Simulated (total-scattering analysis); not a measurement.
# Isotope substitution in liquid Fe₄₈Si₅₂

Liquid Fe₄₈Si₅₂ at 2030 K, in a periodic box of 400 atoms; classical molecular dynamics, MEAM Al-Si-Mg-Cu-Fe potential (Jelinek et al., Phys. Rev. B 85, 245102 (2012)). The density is 4.23 g/cm³. All curves are averages over 8.0 ps. How it was made: 400 atoms placed at random at 4.36 g/cm³, melted at 2440 K for 8 ps, cooled at 200 K/ps. Whether it lies above its melting point isn't tested. F(Q) was worked out twice from the same atoms, with all Fe as ⁵⁶Fe and as ⁵⁴Fe.

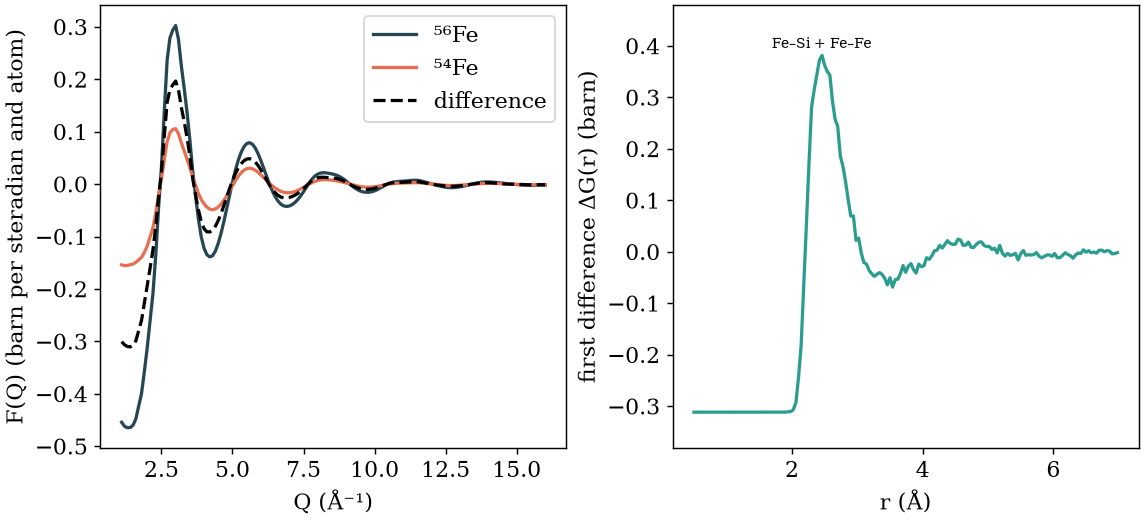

⁵⁶Fe scatters neutrons with a length of 10.10 fm, ⁵⁴Fe with 4.20 fm. All other atoms scatter as before, so in the difference of the two F(Q) every pair without Fe cancels. What is left weighs Fe–Fe with 61 % and Fe–Si with 39 %. The right panel shows the same difference by distance, taken straight from the pair functions: a peak at 2.45 Å for Fe–Si and Fe–Fe.

Values given without a source come from calculations.

The run (LAMMPS, dynamics of 29938 steps in all, Fe19Si21, 400 atoms) took 2 min on 1 thread of Intel Xeon Platinum 8375C at 2.90GHz (Ice Lake), shared host.
